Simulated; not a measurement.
## Single-point calculation, with input and output: Cd₂₃SiTe₂₄ (part 1 of 2)

System: Cd₂₃SiTe₂₄ (defect cell, 48 atoms in the cell).
Method: DFT PBE, scalar-relativistic, plane waves, PAW, spin-polarised.

The structure derives from a Materials Project entry.

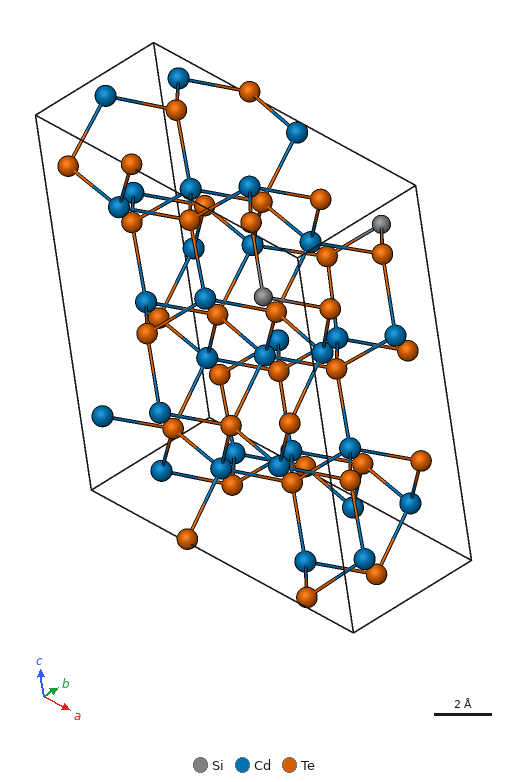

Figure 1. The structure (ball-and-stick view of the cell of the calculation, seen slightly off an axis). An atom can appear more than once, as a periodic image.

### Input file
```yaml
crystal:
  lattice:
    - [6.949901, -4.012527, 7.602432]
    - [-6.949901, 4.012527, 7.602432]
    - [-6.949901, -12.037581, -7.602431]
  atoms:
    - { symbol: Si, position: [0.8341247148, -0.0008150573, 0.833245757] }
    - { symbol: Cd, position: [0.3323802564, 0.4980318963, 0.8332521655] }
    - { symbol: Cd, position: [0.5006493243, 0.1695281225, 0.6684061041] }
    - { symbol: Cd, position: [0.0022351464, 0.6657688773, 0.6648591622] }
    - { symbol: Cd, position: [0.1659828989, 0.3322532651, 0.5004958905] }
    - { symbol: Cd, position: [0.6708291699, 0.8315417041, 0.4999232051] }
    - { symbol: Cd, position: [0.8339036114, 0.498000188, 0.3328250869] }
    - { symbol: Cd, position: [0.3343630702, -0.0014818704, 0.3337261787] }
    - { symbol: Cd, position: [0.4987553213, 0.6649992902, 0.166022031] }
    - { symbol: Cd, position: [0.0039427662, 0.1648477707, 0.1664416087] }
    - { symbol: Cd, position: [0.1706539098, 0.834210531, 0.0017506664] }
    - { symbol: Cd, position: [0.6655202126, 0.3344768596, -0.0018886946] }
    - { symbol: Cd, position: [0.2474135768, 0.0794985063, 0.8332502033] }
    - { symbol: Cd, position: [0.7497287981, 0.5873501923, 0.8332737376] }
    - { symbol: Cd, position: [0.9120926732, 0.248981289, 0.6652524297] }
    - { symbol: Cd, position: [0.4193535109, 0.7514051046, 0.6676154009] }
    - { symbol: Cd, position: [0.5801611416, 0.4175377442, 0.4991918713] }
    - { symbol: Cd, position: [0.0832580115, 0.9179470405, 0.4988020781] }
    - { symbol: Cd, position: [0.2494108702, 0.5860603311, 0.3340630348] }
    - { symbol: Cd, position: [0.74864629, 0.08529475, 0.3324466264] }
    - { symbol: Cd, position: [0.9143231375, 0.7516289325, 0.16737808] }
    - { symbol: Cd, position: [0.4177337519, 0.2524176615, 0.1677566501] }
    - { symbol: Cd, position: [0.5848644393, 0.9169241889, -0.0010973874] }
    - { symbol: Cd, position: [0.0801724055, 0.4169746193, 0.0012984111] }
    - { symbol: Te, position: [0.00934103, 0.1769528966, 0.8332824994] }
    - { symbol: Te, position: [0.5195413692, 0.6862860435, 0.8332497895] }
    - { symbol: Te, position: [0.6868374524, 0.3566815518, 0.6676060195] }
    - { symbol: Te, position: [0.189403719, 0.8538212864, 0.6655977048] }
    - { symbol: Te, position: [0.3529376883, 0.5224769295, 0.5009750841] }
    - { symbol: Te, position: [0.8542038022, 0.0209178899, 0.4994948301] }
    - { symbol: Te, position: [0.0194175878, 0.6870948335, 0.3330732724] }
    - { symbol: Te, position: [0.5196656946, 0.1873283584, 0.3334878491] }
    - { symbol: Te, position: [0.6852911345, 0.8547602868, 0.1655738702] }
    - { symbol: Te, position: [0.1879566421, 0.3546406198, 0.167029803] }
    - { symbol: Te, position: [0.3570504473, 0.0214949573, 0.0009340978] }
    - { symbol: Te, position: [0.8525649505, 0.5223405467, -0.0010571443] }
    - { symbol: Te, position: [0.43292947, 0.2676667345, 0.8332603822] }
    - { symbol: Te, position: [0.9341442318, 0.7860568971, 0.8333020979] }
    - { symbol: Te, position: [0.1010737216, 0.4358763999, 0.6679346736] }
    - { symbol: Te, position: [0.6190214273, 0.9429619168, 0.6765299487] }
    - { symbol: Te, position: [0.770846, 0.6023202127, 0.5002750459] }
    - { symbol: Te, position: [0.2725782995, 0.1041902373, 0.5009441118] }
    - { symbol: Te, position: [0.4395400741, 0.7711309701, 0.3353775021] }
    - { symbol: Te, position: [0.9374578237, 0.2689969857, 0.3311393953] }
    - { symbol: Te, position: [0.103836625, 0.9354057728, 0.1663110966] }
    - { symbol: Te, position: [0.6049453593, 0.4364840345, 0.1656016065] }
    - { symbol: Te, position: [0.7754657228, 0.0996187857, -0.0101597997] }
    - { symbol: Te, position: [0.26643839, 0.6012343265, -0.0014322693] }
magnetization:
  spin_polarized: true
basis:
  ecutwfc: 420
  fft_grid_basis: typed
kpoints:
  mp_grid: { grid: [1, 1, 1] }
hamiltonian:
  xc: pbe
  pseudopotentials: { kind: paw }
scf:
  occupations: { method: gaussian, width: 0.05 }
  n_extra_bands: 18
output:
  forces: true
  stress: false
  eigenvalues: true
  bader: false
  write_density: false
  volumetric_format: npy
  populations: true
  band_densities:
    - { e_range: [-1.02, -0.41] }
    - { e_range: [0.41, 1.02] }
    - { e_range: [-0.45, -0.39] }
    - { e_range: [0.39, 0.45] }
    - { e_range: [-0.91, -0.78] }
    - { e_range: [0.89, 0.95] }
  dos:
    e_range: [-30, 8]
    de: 0.02
    method: { smearing: { sigma: 0.03, scheme: gaussian } }
    projected: { site_lists: { Cd: [Cd], Si: [Si], Te: [Te] } }
checkpoint:
  read: start.run
  write: ck
  compress: false
  write_wavefunctions: false
  write_every: 100000
```

Hardware: 8 threads of Arm Neoverse V1, 24 GiB of memory available, shared host.

Run as:
```bash
dft run input.yaml --threads 8 --pin off --max-ram 16384MiB --backend cpu --events-out ev --progress --plain --runs-dir out
```

### What the program printed
```
Warning: checkpoint.read: spin seed differs: saved b777e1d450f6…, current 083a080d8c0e…; the loaded state replaces the seed-built initial guess (but the starting_ns of a DFT+U solve that opens without the state's occupation matrices), so the run may converge into the producing seed's basin, or, where the symmetry group that follows from this deck's starting moments and starting_ns does not hold the saved magnetisation, lose that magnetisation at its first build. Where atoms have moved since the state was saved, this difference can also decide whether moments are moved with them. A self-consistent run of this deck without the state starts from its starting moments and, under a DFT+U term, its starting_ns
scf.n_extra_bands = 18 over 424 filled bands (N_el = 848.0): the run solves 442 bands
Engine: dft, aarch64-unknown-linux-gnu
Pseudopotentials: kind: paw
Pseudopotential: Si, paw, valence charge 4, recommended cutoff 420 eV (normal), Si.paw
Pseudopotential: Cd, paw, valence charge 20, recommended cutoff 420 eV (normal), Cd.paw
Pseudopotential: Te, paw, valence charge 16, recommended cutoff 420 eV (normal), Te.paw
Functional definition: PBE
  parameter kappa = 0.804
  parameter beta = 0.06672455060314922
  exchange = pbe_x(kappa = kappa, mu = beta*pi^2/3)
  correlation = pbe_c(beta = beta)
Crystal: 48 atoms, lattice volume = 1696.052 Å³
Basis set: ecut = 420 eV, 33185 PW (Γ), exchange–correlation on 150×150×216 points (8 copies of the dense FFT grid, shifted against one another)
Bands: 442, of which v1, the nominal top of the filled ones, is band 424 counted from 1 (423 counted from 0)
Symmetry: 1 space group operations
Space group: P1 (ITA 1), of the structure as read, at distance tolerance 1.2e-4 Å
k-points: 1
Non-local potential: Si, projectors of the file, l = 0: 2, l = 1: 2, l = 2: 2
Non-local potential: Cd, projectors of the file, l = 0: 3, l = 1: 2, l = 2: 2, l = 3: 1
Non-local potential: Te, projectors of the file, l = 0: 2, l = 1: 2, l = 2: 2, l = 3: 2
PAW form: soft (Blöchl's): semilocal exchange-correlation on the pseudo side does not see the compensation charge
PAW one-centre angular grid: Si, 110 points (default); XC on 64 Gauss nodes
PAW one-centre angular grid: Cd, 590 points (default); XC on 64 Gauss nodes
PAW one-centre angular grid: Te, 590 points (default); XC on 64 Gauss nodes
Initial density: read from a saved state, or passed on in memory by an earlier SCF of this step, an earlier step, the calling program or the single point that the run made first
Stability of the state it starts from, as read at its close in the collinear treatment: not read negative (Ritz values of 1 − χ₀K, real part plus size of imaginary part, from 0.89 to 0.95, by the mixing steps under no symmetry, where an eigenvalue check first deferred convergence); its run was given moments
Initial wavefunctions: pseudopotential atomic-orbital guess
Functional: x = pbe(κ = 0.804, μ = 0.2195149727645171), c = pbe(β = 0.06672455060314922)
iter 1 solved again at ethr=1.09e-7 eV; its pass at ethr=3.10e-3 eV (dr2=9.23e-4 eV) is discarded
SCF iter   1: F=—  HF=-358027.095671 eV  |F-HF|=—  |Δ(HF+E_count)|=         —  Δρ=3.02e-7 (↑3.02e-7 ↓2.81e-7)  dr2=5.92e-9  dr2_m=1.95e-11  M=0.000 μB ∫|m|=0.000 μB  β_m=0.30  ethr=1.09e-7  ⟨swp⟩=4.0  Hψ=6230  notcnv=0
eigensolver tolerance schedule: the retry pair's looser diagonalisation over-reported the residual by 155913.36 of it (diagonalisation noise at an unbounded share of the residual, at the tolerance the schedule requests for it); recorded, not acted on — ethr = c·dr2/N_el stays at c = 1.0e-1
preconditioner: auto → Resta (q_TF=auto, 2.431 Å⁻¹)  ε∞=5.5  [insulator: Δε(μ)=0.839 eV  Ē_g=8.755 eV  σ=0.050 eV  W_gap=1.00  n_scr=420 (ndim 8)  ℏωp=18.6 eV  f_vac=0.189  D(μ)=0.00/eV (n_scr^D=0)  ε∞_Penn≈5.5]
spin=Collinear: Resta preconditioning applied to the charge; magnetization (m = ρ↑ − ρ↓) channel mixes plain (no charge-response kernel on spin).
SCF iter   2: F=—  HF=-358027.097123 eV  |F-HF|=—  |Δ(HF+E_count)|=   1.45e-3  Δρ=1.16e-7 (↑1.12e-7 ↓1.16e-7)  dr2=1.48e-9  dr2_m=1.13e-11  M=0.000 μB ∫|m|=0.000 μB  β_m=0.32  ethr=1.00e-12  ⟨swp⟩=7.0  Hψ=3864  notcnv=0
SCF iter   3: F=-358027.097123 eV  HF=-358027.097123 eV  |F-HF|=1.57e-9  |Δ(HF+E_count)|=  5.82e-10  Δρ=9.07e-8 (↑8.87e-8 ↓9.07e-8)  dr2=1.00e-9  dr2_m=6.53e-12  M=0.000 μB ∫|m|=0.000 μB  ethr=1.00e-12  ⟨swp⟩=1.0  Hψ=1776  notcnv=0
SCF 1 converged in 3 iterations: F = -358027.097123 eV  dr2 = 1.00e-9
  greatest PAW one-centre occupation: 1.000 electrons in one spin orbital (limit 2), on the Cd atom at site 4 (counted from 0), in its partial waves of l = 0
NSCF: frozen V_eff on 1 k-points
SCF converged after 3 iterations
Magnetization: 0.0000 μB (424.0000 up, 424.0000 down)
Absolute magnetization: 0.0000 μB (∫|ρ↑−ρ↓|, with the PAW one-centre terms)
Spin contamination: 0.0000 ħ² per cell (⟨S²⟩ above its minimum at these occupations)
Per-site moments (μB) at R_I (Å): [(-9.428413820814046e-7, 1.0956877420217506), (3.469701739460856e-8, 1.1686475675276813), (2.8830344718525265e-8, 1.1696706839708508), (2.2036031105899662e-8, 1.1668082608100747), (1.4646536316662255e-8, 1.1719523290965692), (2.8074226290024395e-8, 1.1631567311029398), (2.9323051814751136e-8, 1.1673307456941768), (3.103152943725532e-8, 1.1674526038122108), (1.1786117700778319e-8, 1.1720873351818768), (2.845218645478837e-8, 1.1633057514135317), (2.4106127536122643e-8, 1.1667729151370512), (2.911599771571336e-8, 1.169691313948282), (4.8820293809092377e-8, 1.1681199853623971), (4.5979199248225776e-8, 1.1646396340702343), (4.056568567204279e-8, 1.1646524520522357), (4.618155634456609e-8, 1.1684270101387095), (3.479273589215032e-8, 1.166420996057401), (3.348098039510586e-8, 1.1688155591314695), (3.6496214867469947e-8, 1.166999864755673), (3.709560076864308e-8, 1.166979821198573), (3.704969747381438e-8, 1.1664545948356928), (3.438210889069194e-8, 1.1687930668310245), (4.4413013177686035e-8, 1.1683718528616316), (4.1887642599684195e-8, 1.1646858004038898), (1.77096204664081e-7, 1.106876823149599), (-7.224006405451169e-8, 1.1646396340702343), (-5.653812537738582e-8, 1.1646524520522357), (-4.862693550849254e-8, 1.1681199853623971), (-3.7796153191310394e-8, 1.166420996057401), (-5.126091215285675e-8, 1.16733941907526), (-4.4859223702052836e-8, 1.166999864755673), (-4.534949783717988e-8, 1.166979821198573), (-3.59744552175281e-8, 1.1664545948356928), (-5.119567820865534e-8, 1.1672146896621338), (-4.716734524688846e-8, 1.1682412948169356), (-5.597147574871157e-8, 1.1646858004038898), (-4.468811037932866e-8, 1.1686475675276813), (1.2498352860268714e-7, 1.0956877420217506), (-2.6376995944354307e-9, 1.1668082608100747), (1.239350668887744e-7, 1.1014561866588), (-6.249745685665302e-8, 1.1631567311029398), (-4.4885366931841366e-8, 1.1696706839708508), (-3.6978510148803286e-8, 1.1674526038122108), (-3.586998459214879e-8, 1.1673307456941768), (-6.20988115199316e-8, 1.1633057514135317), (-4.4742901288545834e-8, 1.169691313948282), (1.2495133682324614e-7, 1.1014391179087504), (-1.1389935872716065e-10, 1.1667729151370512)]
Free energy (F): -358027.097123 eV
Harris-Foulkes:  -358027.097123 eV  (|F-HF|=1.57e-9)
Internal energy: -358027.097123 eV  (E = F + TS)
E sigma→0 (E₀):  -358027.097123 eV
Fermi energy:    7.622643 eV
--- Per-component energies (eV) ---
  E_band       = -18863.865130
  E_kinetic    = 15974.518894
  E_local      = -129626.984983  (includes V_loc(G=0)·N_el)
  E_nonlocal   = -6650.992164
  E_hartree    = 65314.472475
  E_xc         = -7095.905370
  E_vxc        = -7633.271794  (∫ρ·V_xc dr)
  E_paw        = -206329.600460  (= ΣΔE_a)
  E_vpaw       = -21556.075303  (= ΣTr[D̂ρ^β])
  E_aug_tail   = -0.004013  (compensation charges beyond the density's cutoff)
  E_ewald      = -89612.601501
  E_smearing   = -0.000000  (= −TS)
  E_closure    = 0.000000  (closes the sum)
  Σ components = -358027.097123   (vs F -358027.097123, Δ=0.00e0)
```

The run behind this (48 atoms in its input, 3 SCF iterations) took 55 s of wall time on 8 threads of Arm Neoverse V1. The machine was shared, so the time is rough. The program was a development build.
